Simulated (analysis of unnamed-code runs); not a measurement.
# Aligning the potential for V_Cl in NaCl, charge −1

A Cl vacancy in NaCl (Fm3̄m), in a supercell of 54 atoms by PBEsol in SIESTA. The plot shows how the electrostatic potential at each atom differs from that in the perfect host once the defect carries the charge −1, beside the potential of a point charge in the host's dielectric, repeated with the cell.

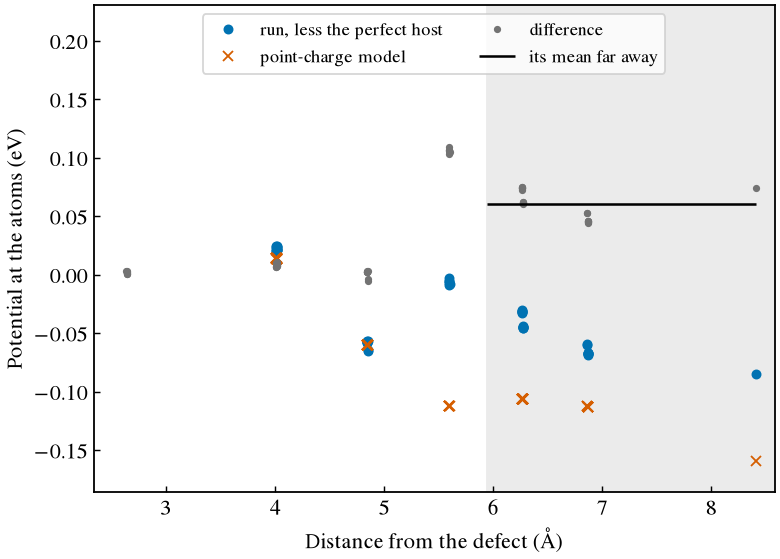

Near the defect the model needn't fit, since the charge is spread out and the atoms there have moved; far away the two should differ by a constant alone. The shaded range begins at 5.9 Å, the radius of the largest sphere that fits into the cell around the defect. Over the 21 atoms there the difference averages 0.060 eV, with a spread of 0.012 eV. The correction to the formation energy is the model's energy plus the charge times that shift: 0.334 + (−1) × (0.060) = 0.274 eV. The marks of six atoms near the defect lie partly outside the plot.

Values given without a source come from calculations.

Measured cost of this study's runs, whether or not they are used above, all on 1 thread of Arm Neoverse V1, shared host:

| program | run | level | formula | atoms | charge | k-mesh | cutoff | basis | runs | wall time |
| --- | --- | --- | --- | --- | --- | --- | --- | --- | --- | --- |
| Quantum ESPRESSO's pw.x | SCF | PBEsol | NaCl | 2 | 0 | 10×10×10 | 1197.3 eV | – | 1 | 89 s |
| Quantum ESPRESSO's pw.x and pp.x | SCF and post-processing | PBEsol | NaCl | 54 | 0 | – | 1197.3 eV | – | 1 | 20 min |
| Quantum ESPRESSO's pw.x and pp.x | SCF and post-processing | PBEsol | Na27Cl26 | 53 | -1 to +1 | – | 1197.3 eV | – | 2 | 23 min each |
| Quantum ESPRESSO's pw.x and pp.x | SCF and post-processing | PBEsol, spin-polarised | Na27Cl26 | 53 | 0 | – | 1197.3 eV | – | 1 | 52 min |
